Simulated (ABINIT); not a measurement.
# SrMg2Bi2 (P-3m1): G0W0 with ABINIT, start to end, part 2 of 3

Aim: the G0W0 gap of SrMg2Bi2 (P-3m1) on PBEsol, step by step.

ABINIT 10.8.3; PBEsol and many-body steps on it, plane waves. Known limits of the many-body steps: not at the basis limit; model gap, bands may invert with spin-orbit coupling; screening runs away on this mesh; no spin-orbit coupling; coarse k mesh.

So far. Step 2 (Ground state): The gap is direct, at Γ.

### 3. Bands along the symmetry lines

Level of this step: DFT, PBEsol, plane waves, norm-conserving pseudopotentials (ABINIT).

The cheap functional maps the bands first; the places of the edges decide which points the dearer methods must see.

The input, run.abi:

```
acell 3*1.0 Angstrom
rprim 
  4.829713290037 -0.000000000009 0.000000000000
  -2.414856645011 4.182654402172 0.000000000000
  0.000000000000 0.000000000000 7.982888130000
ntypat 3
znucl 38 12 83
natom 5
typat 1 2 2 3 3
xred 
  0.000000000000 0.000000000000 0.000000000000
  0.666666666667 0.333333333333 0.375044160000
  0.333333333333 0.666666666667 0.624955840000
  0.666666666667 0.333333333333 0.746734860000
  0.333333333333 0.666666666667 0.253265140000
pp_dirpath "pseudos"
pseudos "Sr.upf, Mg.upf, Bi.upf"
ecut 38
iscf -2
irdden 1
kptopt 0
nkpt 75
kpt 
  0.00000000 0.00000000 0.00000000
  0.06250000 0.00000000 0.00000000
  0.12500000 0.00000000 0.00000000
  0.18750000 0.00000000 0.00000000
  0.25000000 0.00000000 0.00000000
  0.31250000 0.00000000 0.00000000
  0.37500000 0.00000000 0.00000000
  0.43750000 0.00000000 0.00000000
  0.50000000 0.00000000 0.00000000
  0.47916667 0.04166667 0.00000000
  0.45833333 0.08333333 0.00000000
  0.43750000 0.12500000 0.00000000
  0.41666666 0.16666666 0.00000000
  0.39583333 0.20833333 0.00000000
  0.37500000 0.25000000 0.00000000
  0.35416666 0.29166666 0.00000000
  0.33333333 0.33333333 0.00000000
  0.29166666 0.29166666 0.00000000
  0.25000000 0.25000000 0.00000000
  0.20833333 0.20833333 0.00000000
  0.16666666 0.16666666 0.00000000
  0.12500000 0.12500000 0.00000000
  0.08333333 0.08333333 0.00000000
  0.04166667 0.04166667 0.00000000
  0.00000000 0.00000000 0.00000000
  0.00000000 0.00000000 0.06250000
  0.00000000 0.00000000 0.12500000
  0.00000000 0.00000000 0.18750000
  0.00000000 0.00000000 0.25000000
  0.00000000 0.00000000 0.31250000
  0.00000000 0.00000000 0.37500000
  0.00000000 0.00000000 0.43750000
  0.00000000 0.00000000 0.50000000
  0.06250000 0.00000000 0.50000000
  0.12500000 0.00000000 0.50000000
  0.18750000 0.00000000 0.50000000
  0.25000000 0.00000000 0.50000000
  0.31250000 0.00000000 0.50000000
  0.37500000 0.00000000 0.50000000
  0.43750000 0.00000000 0.50000000
  0.50000000 0.00000000 0.50000000
  0.47916667 0.04166667 0.50000000
  0.45833333 0.08333333 0.50000000
  0.43750000 0.12500000 0.50000000
  0.41666666 0.16666666 0.50000000
  0.39583333 0.20833333 0.50000000
  0.37500000 0.25000000 0.50000000
  0.35416666 0.29166666 0.50000000
  0.33333333 0.33333333 0.50000000
  0.29166666 0.29166666 0.50000000
  0.25000000 0.25000000 0.50000000
  0.20833333 0.20833333 0.50000000
  0.16666666 0.16666666 0.50000000
  0.12500000 0.12500000 0.50000000
  0.08333333 0.08333333 0.50000000
  0.04166667 0.04166667 0.50000000
  0.00000000 0.00000000 0.50000000
  0.50000000 0.00000000 0.50000000
  0.50000000 0.00000000 0.43750000
  0.50000000 0.00000000 0.37500000
  0.50000000 0.00000000 0.31250000
  0.50000000 0.00000000 0.25000000
  0.50000000 0.00000000 0.18750000
  0.50000000 0.00000000 0.12500000
  0.50000000 0.00000000 0.06250000
  0.50000000 0.00000000 0.00000000
  0.33333333 0.33333333 0.50000000
  0.33333333 0.33333333 0.43750000
  0.33333333 0.33333333 0.37500000
  0.33333333 0.33333333 0.31250000
  0.33333333 0.33333333 0.25000000
  0.33333333 0.33333333 0.18750000
  0.33333333 0.33333333 0.12500000
  0.33333333 0.33333333 0.06250000
  0.33333333 0.33333333 0.00000000
istwfk *1
nband 45
nbdbuf 2
tolwfr 1e-08
nstep 40
prtwf 0
prtvol 0
indata_prefix "in"
outdata_prefix "out"
tmpdata_prefix "tmp"
```

The run is started by

```bash
> OMP_NUM_THREADS=1 mpirun -n 8 abinit run.abi > log
```

Numbers of over 12 decimals in the logs are rounded to 6 here.

Output:

```text
.Version 10.8.3 of ABINIT. v10.8.2 released Aug 2026.

 Symmetries : space group P-3 m 1 (#164); Bravais hP (primitive hexag.)
[... echo of the input left out ...]
== DATASET  1 ==================================================================
-   mpi_nproc: 8, omp_nthreads: 1 (-1 if OMP is not activated)

--- !DatasetInfo
iteration_state: {dtset: 1, }
dimensions: {natom: 5, nkpt: 75, mband: 45, nsppol: 1, nspinor: 1, nspden: 1, mpw: 12226, }
cutoff_energies: {ecut:  38.0, pawecutdg:  -1.0, }
electrons: {nelect:   7.60000000E+01, charge:   0.00000000E+00, occopt:   1.00000000E+00, tsmear:   1.00000000E-02, }

 Real(R)+Recip(G) space primitive vectors, cartesian coordinates (Bohr,Bohr^-1):
 R(1)=  9.1268354  0.0000000  0.0000000  G(1)=  0.1095670  0.0632585  0.0000000
 R(2)= -4.5634177  7.9040713  0.0000000  G(2)=  0.0000000  0.1265171  0.0000000
 R(3)=  0.0000000  0.0000000 15.0854723  G(3)=  0.0000000  0.0000000  0.0662889
 Unit cell volume ucvol=  1.0882533E+03 bohr^3
 Angles (23,13,12)=  9.00000000E+01  9.00000000E+01  1.20000000E+02 degrees

 getcut: wavevector=  0.0000  0.0000  0.0000  ngfft=  54  54  90
         ecut(hartree)=     38.000   => boxcut(ratio)=   2.13263

--- Pseudopotential description ------------------------------------------------
- Sr Generated using ONCVPSP code by D. R. Hamann
- 38.00000  10.00000  180301                  znucl, zion, pspdat
12 -116133 2 -1 1834                          pspcod,pspxc,lmax,lloc,mmax
     nproj     2     2     2
  pspatm : epsatm=   12.48409843
         --- l  ekb(1:nproj) -->
             0    9.951598    0.911603
             1    7.490528    1.680892
             2    3.909932    0.853123
 pspatm: atomic psp has been read  and splines computed

- Mg Generated using ONCVPSP code by D. R. Hamann
- 12.00000  10.00000  180301                  znucl, zion, pspdat
12 -116133 1 -1 1510                          pspcod,pspxc,lmax,lloc,mmax
     nproj     2     2     0
  pspatm : epsatm=    9.18226799
         --- l  ekb(1:nproj) -->
[...]
pspatm: atomic psp has been read  and splines computed

- Bi Generated using ONCVPSP code by D. R. Hamann
- 83.00000  23.00000  180301                  znucl, zion, pspdat
12 -116133 2 -1 1472                          pspcod,pspxc,lmax,lloc,mmax
     nproj     2     2     2
  pspatm : epsatm=   28.42398882
         --- l  ekb(1:nproj) -->
[...]
pspatm: atomic psp has been read  and splines computed

--------------------------------------------------------------------------------

================================================================================
 prteigrs : about to open file out_EIG
 Non-SCF case, kpt    1 (  0.00000  0.00000  0.00000), residuals and eigenvalues=
  8.54E-09  7.87E-09  9.74E-09  4.13E-09  4.53E-09  6.04E-09  2.00E-09  3.23E-09
  4.73E-09  3.87E-09  1.62E-09  8.59E-09  2.61E-09  2.27E-09  4.91E-09  7.98E-09
[...]
Non-SCF case, kpt   75 (  0.33333  0.33333  0.00000), residuals and eigenvalues=
[...]
-1.5959E-01 -1.5959E-01  8.8873E-02  8.8873E-02  9.9897E-02  1.4704E-01
  1.4704E-01  1.5207E-01  2.8278E-01  3.2324E-01  3.2324E-01  3.3882E-01
[...]
--- !ResultsGS
iteration_state: {dtset: 1, }
comment   : Summary of ground state results
lattice_vectors:
- [  9.1268354,  -0.0000000,   0.0000000, ]
- [ -4.5634177,   7.9040713,   0.0000000, ]
- [  0.0000000,   0.0000000,  15.0854723, ]
lattice_lengths: [   9.12684,    9.12684,   15.08547, ]
lattice_angles: [ 90.000,  90.000, 120.000, ] # degrees, (23, 13, 12)
lattice_volume:   1.0882533E+03
convergence: {deltae:  0.000E+00, res2:  0.000E+00, residm:  9.997E-09, diffor:  0.000E+00, }
etotal    :  -6.17006926E+02
entropy   :   0.00000000E+00
fermie    :   2.11997250E-01
cartesian_stress_tensor: null
pressure_GPa: null
xred      :
- [  0.0000E+00,   0.0000E+00,   0.0000E+00, Sr]
- [  6.6667E-01,   3.3333E-01,   3.7504E-01, Mg]
- [  3.3333E-01,   6.6667E-01,   6.2496E-01, Mg]
- [  6.6667E-01,   3.3333E-01,   7.4673E-01, Bi]
- [  3.3333E-01,   6.6667E-01,   2.5327E-01, Bi]
cartesian_forces: null
force_length_stats: {min: null, max: null, mean: null, }

 Integrated electronic density in atomic spheres:
 ------------------------------------------------
 Atom  Sphere_radius  Integrated_density
[...]
================================================================================

 ----iterations are completed or convergence reached----

 Mean square residual over all n,k,spin=   51.103E-10; max=  99.971E-10
 reduced coordinates (array xred) for    5 atoms
[...]
0.666666666667      0.333333333333      0.746734860000
       0.333333333333      0.666666666667      0.253265140000

 cartesian coordinates (angstrom) at end:
    1      0.000000     0.000000     0.000000
    2      2.414857     1.394218     2.993936
    3      5e-12     2.788436     4.988953
    4      2.414857     1.394218     5.961101
    5      5e-12     2.788436     2.021787
 length scales=  1.889726125908  1.889726125908  1.889726125908 bohr
              =  1.000000000000  1.000000000000  1.000000000000 angstroms
 prteigrs : about to open file out_EIG
 Eigenvalues (hartree) for nkpt=  75  k points:
 kpt#   1, nband= 45, wtk=  1.00000, kpt=  0.0000  0.0000  0.0000 (reduced coord)
[...]
kpt#   2, nband= 45, wtk=  1.00000, kpt=  0.0625  0.0000  0.0000 (reduced coord)
[...]
kpt#   3, nband= 45, wtk=  1.00000, kpt=  0.1250  0.0000  0.0000 (reduced coord)
[...]
kpt#  74, nband= 45, wtk=  1.00000, kpt=  0.3333  0.3333  0.0625 (reduced coord)
[...]
0.31972    0.34184    0.34184    0.34616    0.40517
 kpt#  75, nband= 45, wtk=  1.00000, kpt=  0.3333  0.3333  0.0000 (reduced coord)
[...]
-0.58717   -0.58717   -0.58709   -0.43803   -0.43803   -0.43725   -0.15959   -0.15959
   0.08887    0.08887    0.09990    0.14704    0.14704    0.15207    0.28278    0.32324
   0.32324    0.33882    0.33882    0.34596    0.41110

== END DATASET(S) ==============================================================
================================================================================

 -outvars: echo values of variables after computation  --------
            nband          45
             nkpt          75
          spgroup         164
 [... the other variables as echoed above ...]

 Calculation completed.
```

It took 2.2 min on 8 MPI ranks of Arm Neoverse V1, shared host; peak memory 1.3 GiB.

Numbers from this step:

```
gap                        : 0.4087 eV
k of the valence top       : 0, 0, 0
k of the conduction bottom : 0, 0, 0
least direct gap           : 0.4087 eV
```

The gap is 0.409 eV, as in the run before at this level.

The electronic bands at the labelled points (eV, zero at the top of the highest filled band):

| point | band 35 | band 36 | band 37 | band 38 | band 39 | band 40 | band 41 | band 42 |
| --- | --- | --- | --- | --- | --- | --- | --- | --- |
| Γ | -1.03 | -0.02 | 0.00 | 0.00 | 0.41 | 0.93 | 2.30 | 2.74 |
| M | -2.17 | -1.71 | -1.52 | -1.03 | 0.81 | 2.32 | 2.49 | 3.80 |
| K | -3.05 | -1.77 | -1.77 | -1.63 | 1.93 | 3.03 | 3.03 | 3.45 |
| Γ | -1.03 | -0.02 | 0.00 | 0.00 | 0.41 | 0.93 | 2.30 | 2.74 |
| A | -0.70 | -0.70 | -0.52 | -0.52 | 1.00 | 1.65 | 2.53 | 2.53 |
| L | -1.77 | -1.66 | -0.90 | -0.83 | 1.26 | 1.32 | 1.73 | 2.34 |
| H | -2.59 | -2.38 | -1.23 | -1.23 | 1.82 | 1.82 | 3.25 | 3.38 |
| A | -0.70 | -0.70 | -0.52 | -0.52 | 1.00 | 1.65 | 2.53 | 2.53 |
| jump to L | -1.77 | -1.66 | -0.90 | -0.83 | 1.26 | 1.32 | 1.73 | 2.34 |
| M | -2.17 | -1.71 | -1.52 | -1.03 | 0.81 | 2.32 | 2.49 | 3.80 |
| jump to H | -2.59 | -2.38 | -1.23 | -1.23 | 1.82 | 1.82 | 3.25 | 3.38 |
| K | -3.05 | -1.77 | -1.77 | -1.63 | 1.93 | 3.03 | 3.03 | 3.45 |

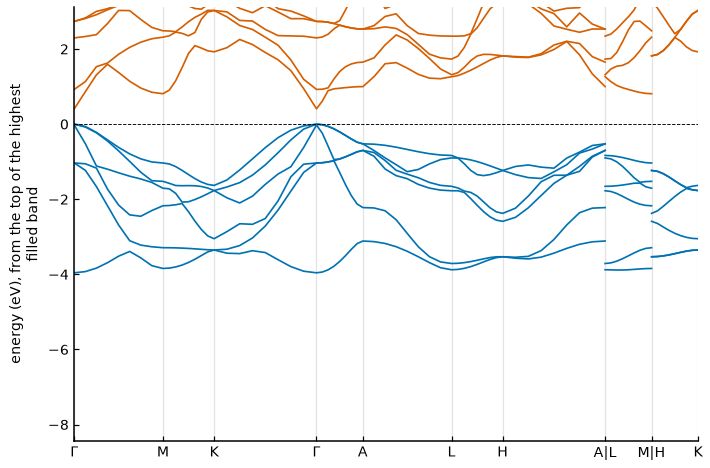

Electronic bands along the path; lines of filled and empty bands in two colours.

### 4. Empty states on the mesh, 3×3×1 mesh, 158 bands

The sums over transitions need many empty states on a uniform mesh; this step solves for them.

The input, run.abi:

```
acell 3*1.0 Angstrom
rprim 
  4.829713290037 -0.000000000009 0.000000000000
  -2.414856645011 4.182654402172 0.000000000000
  0.000000000000 0.000000000000 7.982888130000
ntypat 3
znucl 38 12 83
natom 5
typat 1 2 2 3 3
xred 
  0.000000000000 0.000000000000 0.000000000000
  0.666666666667 0.333333333333 0.375044160000
  0.333333333333 0.666666666667 0.624955840000
  0.666666666667 0.333333333333 0.746734860000
  0.333333333333 0.666666666667 0.253265140000
pp_dirpath "pseudos"
pseudos "Sr.upf, Mg.upf, Bi.upf"
ecut 38
ngkpt 3 3 1
nshiftk 1
shiftk 0 0 0
kptopt 1
chksymbreak 0
iscf -2
irdden 1
istwfk *1
nband 158
nbdbuf 14
tolwfr 1e-09
nstep 60
prtvol 0
indata_prefix "in"
outdata_prefix "out"
tmpdata_prefix "tmp"
```

Output:

```text
.Version 10.8.3 of ABINIT. v10.8.2 released Aug 2026.

 Symmetries : space group P-3 m 1 (#164); Bravais hP (primitive hexag.)
[... echo of the input left out ...]
== DATASET  1 ==================================================================
-   mpi_nproc: 8, omp_nthreads: 1 (-1 if OMP is not activated)
-    --> not optimal distribution: autoparal keyword recommended in input file <--

--- !DatasetInfo
iteration_state: {dtset: 1, }
dimensions: {natom: 5, nkpt: 3, mband: 158, nsppol: 1, nspinor: 1, nspden: 1, mpw: 12209, }
cutoff_energies: {ecut:  38.0, pawecutdg:  -1.0, }
electrons: {nelect:   7.60000000E+01, charge:   0.00000000E+00, occopt:   1.00000000E+00, tsmear:   1.00000000E-02, }

 Real(R)+Recip(G) space primitive vectors, cartesian coordinates (Bohr,Bohr^-1):
 R(1)=  9.1268354  0.0000000  0.0000000  G(1)=  0.1095670  0.0632585  0.0000000
 R(2)= -4.5634177  7.9040713  0.0000000  G(2)=  0.0000000  0.1265171  0.0000000
 R(3)=  0.0000000  0.0000000 15.0854723  G(3)=  0.0000000  0.0000000  0.0662889
 Unit cell volume ucvol=  1.0882533E+03 bohr^3
 Angles (23,13,12)=  9.00000000E+01  9.00000000E+01  1.20000000E+02 degrees

 getcut: wavevector=  0.0000  0.0000  0.0000  ngfft=  54  54  90
         ecut(hartree)=     38.000   => boxcut(ratio)=   2.13263

--- Pseudopotential description ------------------------------------------------
- Sr Generated using ONCVPSP code by D. R. Hamann
- 38.00000  10.00000  180301                  znucl, zion, pspdat
12 -116133 2 -1 1834                          pspcod,pspxc,lmax,lloc,mmax
     nproj     2     2     2
  pspatm : epsatm=   12.48409843
         --- l  ekb(1:nproj) -->
             0    9.951598    0.911603
             1    7.490528    1.680892
             2    3.909932    0.853123
 pspatm: atomic psp has been read  and splines computed

- Mg Generated using ONCVPSP code by D. R. Hamann
- 12.00000  10.00000  180301                  znucl, zion, pspdat
12 -116133 1 -1 1510                          pspcod,pspxc,lmax,lloc,mmax
     nproj     2     2     0
  pspatm : epsatm=    9.18226799
         --- l  ekb(1:nproj) -->
[...]
pspatm: atomic psp has been read  and splines computed

- Bi Generated using ONCVPSP code by D. R. Hamann
- 83.00000  23.00000  180301                  znucl, zion, pspdat
12 -116133 2 -1 1472                          pspcod,pspxc,lmax,lloc,mmax
     nproj     2     2     2
  pspatm : epsatm=   28.42398882
         --- l  ekb(1:nproj) -->
[...]
pspatm: atomic psp has been read  and splines computed

--------------------------------------------------------------------------------

================================================================================
 prteigrs : about to open file out_EIG
 Non-SCF case, kpt    1 (  0.00000  0.00000  0.00000), residuals and eigenvalues=
  4.28E-10  4.87E-10  6.78E-10  6.97E-10  4.95E-10  8.04E-10  4.45E-10  5.26E-10
  1.64E-10  9.44E-10  2.21E-10  2.33E-10  1.91E-10  1.85E-10  3.15E-10  2.68E-10
  8.39E-10  1.42E-10  6.35E-10  1.82E-10  5.93E-10  6.65E-10  6.16E-10  5.29E-10
[...]
1.43E-05  1.75E-06  1.11E-05  2.18E-06  2.29E-05  3.66E-04
 -5.3901E+00 -5.3901E+00 -3.1126E+00 -3.1126E+00 -3.1125E+00 -3.1125E+00
 -3.1125E+00 -3.1125E+00 -2.5782E+00 -2.5782E+00 -1.3637E+00 -1.3637E+00
[...]
1.6116E+00  1.6362E+00  1.6380E+00  1.6389E+00  1.6389E+00  1.6464E+00
  1.6464E+00  1.6826E+00
 prteigrs : prtvol=0 or 1, do not print more k-points.

--- !ResultsGS
iteration_state: {dtset: 1, }
comment   : Summary of ground state results
lattice_vectors:
- [  9.1268354,  -0.0000000,   0.0000000, ]
- [ -4.5634177,   7.9040713,   0.0000000, ]
- [  0.0000000,   0.0000000,  15.0854723, ]
lattice_lengths: [   9.12684,    9.12684,   15.08547, ]
lattice_angles: [ 90.000,  90.000, 120.000, ] # degrees, (23, 13, 12)
lattice_volume:   1.0882533E+03
convergence: {deltae:  0.000E+00, res2:  0.000E+00, residm:  9.989E-10, diffor:  0.000E+00, }
etotal    :  -6.17006926E+02
entropy   :   0.00000000E+00
fermie    :   2.11997250E-01
cartesian_stress_tensor: null
pressure_GPa: null
xred      :
- [  0.0000E+00,   0.0000E+00,   0.0000E+00, Sr]
- [  6.6667E-01,   3.3333E-01,   3.7504E-01, Mg]
- [  3.3333E-01,   6.6667E-01,   6.2496E-01, Mg]
- [  6.6667E-01,   3.3333E-01,   7.4673E-01, Bi]
- [  3.3333E-01,   6.6667E-01,   2.5327E-01, Bi]
cartesian_forces: null
force_length_stats: {min: null, max: null, mean: null, }

 Integrated electronic density in atomic spheres:
 ------------------------------------------------
 Atom  Sphere_radius  Integrated_density
[...]
================================================================================

 ----iterations are completed or convergence reached----

 Mean square residual over all n,k,spin=   43.860E-11; max=  99.889E-11
 reduced coordinates (array xred) for    5 atoms
[...]
0.666666666667      0.333333333333      0.746734860000
       0.333333333333      0.666666666667      0.253265140000

 cartesian coordinates (angstrom) at end:
    1      0.000000     0.000000     0.000000
    2      2.414857     1.394218     2.993936
    3      5e-12     2.788436     4.988953
    4      2.414857     1.394218     5.961101
    5      5e-12     2.788436     2.021787
 length scales=  1.889726125908  1.889726125908  1.889726125908 bohr
              =  1.000000000000  1.000000000000  1.000000000000 angstroms
 prteigrs : about to open file out_EIG
 Eigenvalues (hartree) for nkpt=   3  k points:
 kpt#   1, nband=158, wtk=  0.11111, kpt=  0.0000  0.0000  0.0000 (reduced coord)
[...]
1.43842    1.46293    1.48679    1.49216    1.49216    1.52125    1.52125    1.52261
   1.52859    1.52943    1.57982    1.57982    1.59899    1.59899    1.61161    1.63619
   1.63796    1.63886    1.63887    1.64637    1.64638    1.68263
 prteigrs : prtvol=0 or 1, do not print more k-points.

== END DATASET(S) ==============================================================
================================================================================

 -outvars: echo values of variables after computation  --------
            nband         158
             nkpt           3
          spgroup         164
 [... the other variables as echoed above ...]

 Calculation completed.
```

The job ended after 76 s (8 MPI ranks; peak memory 0.81 GiB).

This step gave:

| Item | Value |
| --- | --- |
| gap | 0.4087 eV |
| k of the valence top | 0, 0, 0 |
| k of the conduction bottom | 0, 0, 0 |
| least direct gap | 0.4087 eV |
| k points computed | 3 |
| lowest point of the top converged band, above the valence top | 35.66 eV |

On this mesh the gap is 0.409 eV.

[end of part 2 of 3]

[Paths, hosts, dates, memory and timing lines, banners, echoed tables and standing remarks are left out of the program output.]

[Logs are printed without paths, hosts, clocks, repeated set-up lines and the standing remarks that a program may print on its own settings, such as how far it seeks lower states.]

[Runs of the session that timed out or met a known fault of the program may be left out.]

[Hosts, paths, dates, database ids (printed as entryN), source tags and the programs' standing remarks are cut or masked in the printed files.]

[G0W0 gaps are taken among the corrected bands and points alone; a level outside them can change the order at an edge.]

[Where the unnamed code stands beside ABINIT at settings called matched, ABINIT's density can come from a denser mesh and the files from another edition; pairs whose starting gaps differed by over 0.03 eV were left out, so agreement reads better than it is.]
